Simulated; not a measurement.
# C4H10GeO: a few dozen steps of dynamics

What does C4H10GeO do in its first 50 fs with a Langevin thermostat, with the temperature set to 300 K?

Method: r2SCAN/6-31G* with D4 dispersion; program: unnamed code, Gaussian basis.

1 further run of the same task is left out (it didn't finish).

## 1. The relaxed structure

The geometry comes from an earlier relaxation with PBE0-D4 in a triple-zeta def2 set; it is a stationary point, not always the lowest conformer.

SMILES `CC(C)(C)[O][GeH]`, 16 atoms, charge 0, spin multiplicity 1.

Atoms are counted from 1 here; the program's logs count them from 0.

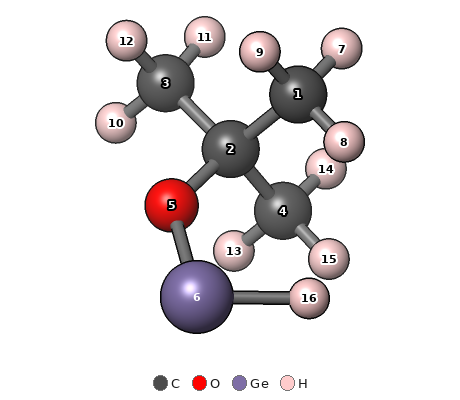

The structure; carbon dark grey, oxygen red, germanium purple, hydrogen pink; atoms are numbered from 1 in the order of the file.

Coordinates:

```mol
C4H10GeO
  3D, bonds by distance, orders not assigned

 16 15  0  0  0  0  0  0  0  0999 V2000
   -0.3859   -1.0362    0.8794 C   0  0
    0.2117    0.0835    0.0407 C   0  0
    1.7072   -0.1223   -0.1367 C   0  0
   -0.4792    0.1756   -1.3115 C   0  0
    0.0762    1.3302    0.7363 O   0  0
   -1.3516    2.2244    1.2917 Ge  0  0
   -0.2490   -2.0019    0.3875 H   0  0
   -1.4573   -0.8777    1.0232 H   0  0
    0.1008   -1.0760    1.8565 H   0  0
    2.1357    0.7012   -0.7112 H   0  0
    1.9113   -1.0579   -0.6628 H   0  0
    2.2015   -0.1546    0.8362 H   0  0
   -0.0592    0.9989   -1.8938 H   0  0
   -0.3451   -0.7491   -1.8772 H   0  0
   -1.5513    0.3427   -1.1837 H   0  0
   -2.4889    1.1966    0.7699 H   0  0
  1  2  8  0
  2  3  8  0
  2  4  8  0
  2  5  8  0
  5  6  8  0
  1  7  8  0
  1  8  8  0
  1  9  8  0
  3 10  8  0
  3 11  8  0
  3 12  8  0
  4 13  8  0
  4 14  8  0
  4 15  8  0
  6 16  8  0
M  END
```

## 2. Dynamics

in.yaml reads:

```yaml
crystal:
  periodic: [false, false, false]
  atoms:
    - {symbol: C, position_ang: [-0.385912, -1.036236, 0.879354]}
    - {symbol: C, position_ang: [0.211730, 0.083459, 0.040697]}
    - {symbol: C, position_ang: [1.707205, -0.122255, -0.136699]}
    - {symbol: C, position_ang: [-0.479202, 0.175640, -1.311477]}
    - {symbol: O, position_ang: [0.076155, 1.330194, 0.736269]}
    - {symbol: Ge, position_ang: [-1.351602, 2.224417, 1.291750]}
    - {symbol: H, position_ang: [-0.249003, -2.001926, 0.387508]}
    - {symbol: H, position_ang: [-1.457272, -0.877697, 1.023211]}
    - {symbol: H, position_ang: [0.100838, -1.076006, 1.856530]}
    - {symbol: H, position_ang: [2.135676, 0.701244, -0.711243]}
    - {symbol: H, position_ang: [1.911266, -1.057864, -0.662838]}
    - {symbol: H, position_ang: [2.201534, -0.154578, 0.836154]}
    - {symbol: H, position_ang: [-0.059150, 0.998939, -1.893800]}
    - {symbol: H, position_ang: [-0.345050, -0.749123, -1.877191]}
    - {symbol: H, position_ang: [-1.551303, 0.342675, -1.183713]}
    - {symbol: H, position_ang: [-2.488909, 1.196618, 0.769890]}
basis:
  gaussian: {orbitals: "6-31G*"}
magnetization: {spin_polarized: true, initial_magnetization: 0}
hamiltonian: {xc: {name: r2SCAN}, dispersion: d4}
md: {timestep: 1 fs, n_steps: 50, ensemble: nvt_langevin, temperature: 300, initial_velocities: maxwell_boltzmann, friction: 0.01, seed: 844}
```

Launch:

```console
> dft run in.yaml --threads 4 --pin off --events-out ev --progress --plain --max-ram 11315MiB
```

Output:

```text
Functional definition: r2SCAN
  name "r2SCAN"
  cite "Furness, Kaplan, Ning, Perdew & Sun, J. Phys. Chem. Lett. 11, 8208 (2020) doi:10.1021/acs.jpclett.0c02405"
  cite "Furness, Kaplan, Ning, Perdew & Sun, J. Phys. Chem. Lett. 11, 9248 (2020) doi:10.1021/acs.jpclett.0c03077"
  parent r2scan
  parameter k0 = 0.174
  parameter k1 = 0.065
  parameter a1 = 4.9479
  exchange = r2scan_x(k0 = k0, k1 = k1, a1 = a1)
  correlation = r2scan_c
1606 factors; their error is unknown
mean field evaluation 1: about -62852.9031 eV, gradient 5.1e1 eV
mean field evaluation 2: about -62792.6214 eV, gradient 1.2e2 eV
mean field evaluation 4: about -62864.4088 eV, gradient 4.5e0 eV
mean field evaluation 8: about -62864.5620 eV, gradient 1.9e-1 eV
mean field evaluation 16: about -62864.4705 eV, gradient 2.6e-4 eV
mean field -62864.47050050 eV, -2310.2266798249 hartree, gradient 2.6e-5 eV, S^2 0.000000; 1 other end points of the search recorded, 0 dependent functions left out
the calculation of the forces begins
reference -62864.47051325 eV, -2310.2266802933 hartree; 37, 37 occupied and 93, 93 virtual orbitals, 1606 factors
md step     0: t =     0.00 fs  T =   281.2 K  F+E_penalty+E_count = -62864.57597800 eV  E_kin = 0.581670 eV  (41 SCF iters)
these checks for a lower state are left out or cut short: starts, cluster_reference, orbital_swaps, neighbouring_geometries, increment
1606 factors; their error is unknown
mean field -62864.38578481 eV, -2310.2235665806 hartree, gradient 2.6e-5 eV, S^2 0.000000; 0 other end points of the search recorded, 0 dependent functions left out
the calculation of the forces begins
reference -62864.38579756 eV, -2310.2235670491 hartree; 37, 37 occupied and 93, 93 virtual orbitals, 1606 factors
md step     1: t =     1.00 fs  T =   242.0 K  F+E_penalty+E_count = -62864.49126629 eV  E_kin = 0.500562 eV  (35 SCF iters, 3 dispersion substeps)
these checks for a lower state are left out or cut short: starts, cluster_reference, orbital_swaps, neighbouring_geometries, increment
1606 factors; their error is unknown
mean field evaluation 32: about -62864.2244 eV, gradient 2.8e-1 eV
mean field -62864.22466624 eV, -2310.2176455823 hartree, gradient 2.3e-5 eV, S^2 0.000000; 0 other end points of the search recorded, 0 dependent functions left out
the calculation of the forces begins
reference -62864.22467899 eV, -2310.2176460510 hartree; 37, 37 occupied and 93, 93 virtual orbitals, 1606 factors
md step     2: t =     2.00 fs  T =   182.7 K  F+E_penalty+E_count = -62864.33014882 eV  E_kin = 0.377893 eV  (37 SCF iters, 3 dispersion substeps)
[... from here on, the SCF cycles and remarks between the steps are left out ...]
md step     3: t =     3.00 fs  T =   147.6 K  F+E_penalty+E_count = -62864.24299898 eV  E_kin = 0.305359 eV  (37 SCF iters, 3 dispersion substeps)
md step     4: t =     4.00 fs  T =   174.6 K  F+E_penalty+E_count = -62864.26763355 eV  E_kin = 0.361063 eV  (37 SCF iters, 3 dispersion substeps)
md step     5: t =     5.00 fs  T =   188.8 K  F+E_penalty+E_count = -62864.32760768 eV  E_kin = 0.390414 eV  (37 SCF iters, 3 dispersion substeps)
md step     6: t =     6.00 fs  T =   193.4 K  F+E_penalty+E_count = -62864.33626023 eV  E_kin = 0.399960 eV  (37 SCF iters, 3 dispersion substeps)
md step     7: t =     7.00 fs  T =   162.1 K  F+E_penalty+E_count = -62864.25393932 eV  E_kin = 0.335290 eV  (37 SCF iters, 3 dispersion substeps)
md step     8: t =     8.00 fs  T =   128.7 K  F+E_penalty+E_count = -62864.14884500 eV  E_kin = 0.266212 eV  (37 SCF iters, 3 dispersion substeps)
md step     9: t =     9.00 fs  T =   127.0 K  F+E_penalty+E_count = -62864.15893655 eV  E_kin = 0.262615 eV  (37 SCF iters, 3 dispersion substeps)
md step    10: t =    10.00 fs  T =   186.7 K  F+E_penalty+E_count = -62864.29925710 eV  E_kin = 0.386133 eV  (37 SCF iters, 3 dispersion substeps)
md step    11: t =    11.00 fs  T =   223.2 K  F+E_penalty+E_count = -62864.40561564 eV  E_kin = 0.461614 eV  (37 SCF iters, 3 dispersion substeps)
md step    12: t =    12.00 fs  T =   227.4 K  F+E_penalty+E_count = -62864.36541189 eV  E_kin = 0.470218 eV  (36 SCF iters, 3 dispersion substeps)
md step    13: t =    13.00 fs  T =   157.5 K  F+E_penalty+E_count = -62864.23654208 eV  E_kin = 0.325670 eV  (37 SCF iters, 3 dispersion substeps)
md step    14: t =    14.00 fs  T =   136.7 K  F+E_penalty+E_count = -62864.17824179 eV  E_kin = 0.282775 eV  (37 SCF iters, 3 dispersion substeps)
md step    15: t =    15.00 fs  T =   152.1 K  F+E_penalty+E_count = -62864.24073074 eV  E_kin = 0.314534 eV  (37 SCF iters, 3 dispersion substeps)
md step    16: t =    16.00 fs  T =   193.1 K  F+E_penalty+E_count = -62864.33749371 eV  E_kin = 0.399394 eV  (37 SCF iters, 3 dispersion substeps)
md step    17: t =    17.00 fs  T =   204.6 K  F+E_penalty+E_count = -62864.35350081 eV  E_kin = 0.423113 eV  (37 SCF iters, 3 dispersion substeps)
md step    18: t =    18.00 fs  T =   187.6 K  F+E_penalty+E_count = -62864.26458790 eV  E_kin = 0.387944 eV  (37 SCF iters, 3 dispersion substeps)
md step    19: t =    19.00 fs  T =   148.7 K  F+E_penalty+E_count = -62864.17350783 eV  E_kin = 0.307597 eV  (38 SCF iters, 3 dispersion substeps)
md step    20: t =    20.00 fs  T =   168.1 K  F+E_penalty+E_count = -62864.20580452 eV  E_kin = 0.347639 eV  (37 SCF iters, 3 dispersion substeps)
md step    21: t =    21.00 fs  T =   205.6 K  F+E_penalty+E_count = -62864.30803822 eV  E_kin = 0.425264 eV  (37 SCF iters, 3 dispersion substeps)
md step    22: t =    22.00 fs  T =   230.3 K  F+E_penalty+E_count = -62864.34478603 eV  E_kin = 0.476363 eV  (42 SCF iters, 3 dispersion substeps)
md step    23: t =    23.00 fs  T =   189.0 K  F+E_penalty+E_count = -62864.27437241 eV  E_kin = 0.390812 eV  (38 SCF iters, 3 dispersion substeps)
md step    24: t =    24.00 fs  T =   150.0 K  F+E_penalty+E_count = -62864.17199901 eV  E_kin = 0.310167 eV  (37 SCF iters, 3 dispersion substeps)
md step    25: t =    25.00 fs  T =   149.3 K  F+E_penalty+E_count = -62864.14708808 eV  E_kin = 0.308853 eV  (37 SCF iters, 3 dispersion substeps)
md step    26: t =    26.00 fs  T =   189.9 K  F+E_penalty+E_count = -62864.21212250 eV  E_kin = 0.392822 eV  (37 SCF iters, 3 dispersion substeps)
md step    27: t =    27.00 fs  T =   214.1 K  F+E_penalty+E_count = -62864.27602234 eV  E_kin = 0.442895 eV  (37 SCF iters, 3 dispersion substeps)
md step    28: t =    28.00 fs  T =   193.3 K  F+E_penalty+E_count = -62864.26483281 eV  E_kin = 0.399674 eV  (37 SCF iters, 3 dispersion substeps)
md step    29: t =    29.00 fs  T =   160.4 K  F+E_penalty+E_count = -62864.18897404 eV  E_kin = 0.331783 eV  (38 SCF iters, 3 dispersion substeps)
md step    30: t =    30.00 fs  T =   132.0 K  F+E_penalty+E_count = -62864.12361959 eV  E_kin = 0.272955 eV  (37 SCF iters, 3 dispersion substeps)
md step    31: t =    31.00 fs  T =   148.7 K  F+E_penalty+E_count = -62864.14989697 eV  E_kin = 0.307546 eV  (39 SCF iters, 3 dispersion substeps)
md step    32: t =    32.00 fs  T =   185.3 K  F+E_penalty+E_count = -62864.22966696 eV  E_kin = 0.383160 eV  (38 SCF iters, 3 dispersion substeps)
md step    33: t =    33.00 fs  T =   221.8 K  F+E_penalty+E_count = -62864.26441144 eV  E_kin = 0.458677 eV  (37 SCF iters, 3 dispersion substeps)
md step    34: t =    34.00 fs  T =   212.7 K  F+E_penalty+E_count = -62864.22985347 eV  E_kin = 0.439972 eV  (38 SCF iters, 3 dispersion substeps)
md step    35: t =    35.00 fs  T =   195.2 K  F+E_penalty+E_count = -62864.20145482 eV  E_kin = 0.403739 eV  (37 SCF iters, 3 dispersion substeps)
md step    36: t =    36.00 fs  T =   221.6 K  F+E_penalty+E_count = -62864.24423958 eV  E_kin = 0.458359 eV  (36 SCF iters, 3 dispersion substeps)
md step    37: t =    37.00 fs  T =   267.9 K  F+E_penalty+E_count = -62864.32773346 eV  E_kin = 0.554159 eV  (36 SCF iters, 3 dispersion substeps)
md step    38: t =    38.00 fs  T =   296.0 K  F+E_penalty+E_count = -62864.35455347 eV  E_kin = 0.612273 eV  (36 SCF iters, 3 dispersion substeps)
md step    39: t =    39.00 fs  T =   270.2 K  F+E_penalty+E_count = -62864.28790810 eV  E_kin = 0.558767 eV  (36 SCF iters, 3 dispersion substeps)
md step    40: t =    40.00 fs  T =   211.8 K  F+E_penalty+E_count = -62864.19736430 eV  E_kin = 0.438137 eV  (37 SCF iters, 3 dispersion substeps)
md step    41: t =    41.00 fs  T =   200.8 K  F+E_penalty+E_count = -62864.18018037 eV  E_kin = 0.415287 eV  (37 SCF iters, 3 dispersion substeps)
md step    42: t =    42.00 fs  T =   225.4 K  F+E_penalty+E_count = -62864.23501937 eV  E_kin = 0.466109 eV  (37 SCF iters, 3 dispersion substeps)
md step    43: t =    43.00 fs  T =   254.8 K  F+E_penalty+E_count = -62864.27528396 eV  E_kin = 0.526966 eV  (35 SCF iters, 3 dispersion substeps)
md step    44: t =    44.00 fs  T =   220.6 K  F+E_penalty+E_count = -62864.24028083 eV  E_kin = 0.456256 eV  (37 SCF iters, 3 dispersion substeps)
md step    45: t =    45.00 fs  T =   200.1 K  F+E_penalty+E_count = -62864.16611621 eV  E_kin = 0.413878 eV  (42 SCF iters, 3 dispersion substeps)
md step    46: t =    46.00 fs  T =   191.0 K  F+E_penalty+E_count = -62864.13406176 eV  E_kin = 0.394935 eV  (37 SCF iters, 3 dispersion substeps)
md step    47: t =    47.00 fs  T =   196.2 K  F+E_penalty+E_count = -62864.16536681 eV  E_kin = 0.405801 eV  (36 SCF iters, 3 dispersion substeps)
md step    48: t =    48.00 fs  T =   226.8 K  F+E_penalty+E_count = -62864.19499317 eV  E_kin = 0.469058 eV  (38 SCF iters, 3 dispersion substeps)
md step    49: t =    49.00 fs  T =   227.7 K  F+E_penalty+E_count = -62864.16897744 eV  E_kin = 0.471002 eV  (38 SCF iters, 3 dispersion substeps)
these checks for a lower state are left out or cut short: starts, cluster_reference, orbital_swaps, neighbouring_geometries, increment
1606 factors; their error is unknown
mean field evaluation 416: about -62864.0042 eV, gradient 3.0e-1 eV
mean field -62864.00454948 eV, -2310.2095564406 hartree, gradient 9.0e-6 eV, S^2 0.000000; 0 other end points of the search recorded, 0 dependent functions left out
the calculation of the forces begins
reference -62864.00456240 eV, -2310.2095569153 hartree; 37, 37 occupied and 93, 93 virtual orbitals, 1606 factors
1606 factors; their error is unknown
mean field -62864.00454948 eV, -2310.2095564406 hartree, gradient 1.9e-5 eV, S^2 0.000000; 2 other end points of the search recorded, 0 dependent functions left out
the calculation of the forces begins
reference -62864.00456240 eV, -2310.2095569153 hartree; 37, 37 occupied and 93, 93 virtual orbitals, 1606 factors
md step    50: t =    50.00 fs  T =   189.0 K  F+E_penalty+E_count = -62864.10911519 eV  E_kin = 0.390801 eV  (42 SCF iters, 3 dispersion substeps)
Total energy: -62864.10912811 eV, -2310.2133996343 hartree
Atom 0 at    -0.271934    -1.102811     0.866645 Å, force     1.590338    -0.368915     0.568725 eV/Å
Atom 1 at     0.249402     0.055510     0.011664 Å, force     1.179727     0.950301     0.744277 eV/Å
Atom 2 at     1.847862    -0.064702    -0.103719 Å, force    -1.060556     0.237083    -0.900878 eV/Å
Atom 3 at    -0.460241     0.256690    -1.307340 Å, force     1.536549    -3.291235    -1.478189 eV/Å
Atom 4 at     0.068034     1.325892     0.736653 Å, force    -0.049642    -0.183775     0.320016 eV/Å
Atom 5 at    -1.449072     2.123394     1.289062 Å, force     0.415569     0.108807     0.037071 eV/Å
Atom 6 at     0.065626    -2.094460     0.459916 Å, force    -0.258123     0.747664     0.186459 eV/Å
Atom 7 at    -1.351753    -1.130363     0.962868 Å, force    -0.337883     0.188412     0.137383 eV/Å
Atom 8 at     0.246183    -0.964797     1.869158 Å, force    -0.868354    -0.365487    -0.845926 eV/Å
Atom 9 at     2.267811     0.803979    -0.703021 Å, force    -0.452094    -1.229971     0.337031 eV/Å
Atom 10 at     2.101585    -1.076379    -0.473208 Å, force    -0.024425     0.521884    -0.703488 eV/Å
Atom 11 at     2.368929    -0.062074     0.847211 Å, force    -0.395937     0.426548     0.732730 eV/Å
Atom 12 at    -0.029707     1.051211    -1.879804 Å, force     0.161683     0.932315    -0.247210 eV/Å
Atom 13 at    -0.271891    -0.686285    -1.955556 Å, force    -0.205966     1.155905     0.792728 eV/Å
Atom 14 at    -1.522950     0.301159    -1.243130 Å, force    -0.968777     0.424415     0.403004 eV/Å
Atom 15 at    -2.475542     1.052754     0.695873 Å, force    -0.262108    -0.253949    -0.083732 eV/Å
Dipole moment:    -0.041677    -0.293992    -0.144986 e Å
```

Wall time 2.9 min (4 threads of Intel Xeon 6975P-C, shared host).

## 3. Frames and traces

Every 4 steps, with energies from the start:

| time (fs) | T (K) | potential (meV) | Ge6–H16 (Å) |
| --- | --- | --- | --- |
| 0.0 | 281 | 0.0 | 1.619 |
| 4.0 | 175 | 308.3 | 1.689 |
| 8.0 | 129 | 427.1 | 1.693 |
| 12.0 | 227 | 210.6 | 1.611 |
| 16.0 | 193 | 238.5 | 1.558 |
| 20.0 | 168 | 370.2 | 1.624 |
| 24.0 | 150 | 404.0 | 1.699 |
| 28.0 | 193 | 311.1 | 1.653 |
| 32.0 | 185 | 346.3 | 1.558 |
| 36.0 | 222 | 331.7 | 1.600 |
| 40.0 | 212 | 378.6 | 1.696 |
| 44.0 | 221 | 335.7 | 1.700 |
| 48.0 | 227 | 381.0 | 1.634 |

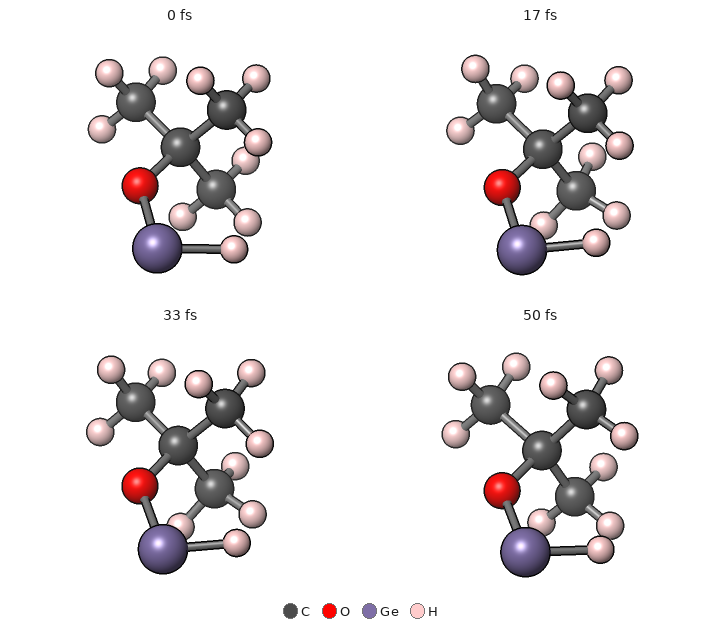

Four frames; sticks are those of the first frame.

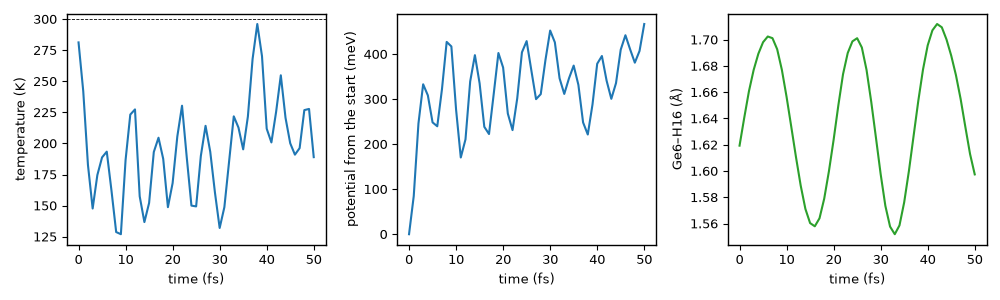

Temperature (the set value dashed), potential energy and the bond that swings most.

Positions (Å) and forces (eV/Å) at 50.0 fs:

```xyz
16

C    -0.272   -1.103    0.867    1.590   -0.369    0.569
C     0.249    0.056    0.012    1.180    0.950    0.744
C     1.848   -0.065   -0.104   -1.061    0.237   -0.901
C    -0.460    0.257   -1.307    1.537   -3.291   -1.478
O     0.068    1.326    0.737   -0.050   -0.184    0.320
Ge   -1.449    2.123    1.289    0.416    0.109    0.037
H     0.066   -2.094    0.460   -0.258    0.748    0.186
H    -1.352   -1.130    0.963   -0.338    0.188    0.137
H     0.246   -0.965    1.869   -0.868   -0.365   -0.846
H     2.268    0.804   -0.703   -0.452   -1.230    0.337
H     2.102   -1.076   -0.473   -0.024    0.522   -0.703
H     2.369   -0.062    0.847   -0.396    0.427    0.733
H    -0.030    1.051   -1.880    0.162    0.932   -0.247
H    -0.272   -0.686   -1.956   -0.206    1.156    0.793
H    -1.523    0.301   -1.243   -0.969    0.424    0.403
H    -2.476    1.053    0.696   -0.262   -0.254   -0.084
```

## 4. Outcome

```
                         quantity                          value
                           length             50 steps of 1.0 fs
temperature, first and last frame                     281, 189 K
         temperature, second half  mean 208 K, from 132 to 296 K
           swing of the potential                        467 meV
                 range of Ge6–H16               1.552 to 1.712 Å
```

In words: The temperature starts at 281 K and ranges from 127 to 296 K; in so small a system it swings widely. Ge6–H16 swings as far as any bond, by 0.16 Å; no bond breaks. A run of 50 fs gives no averages.
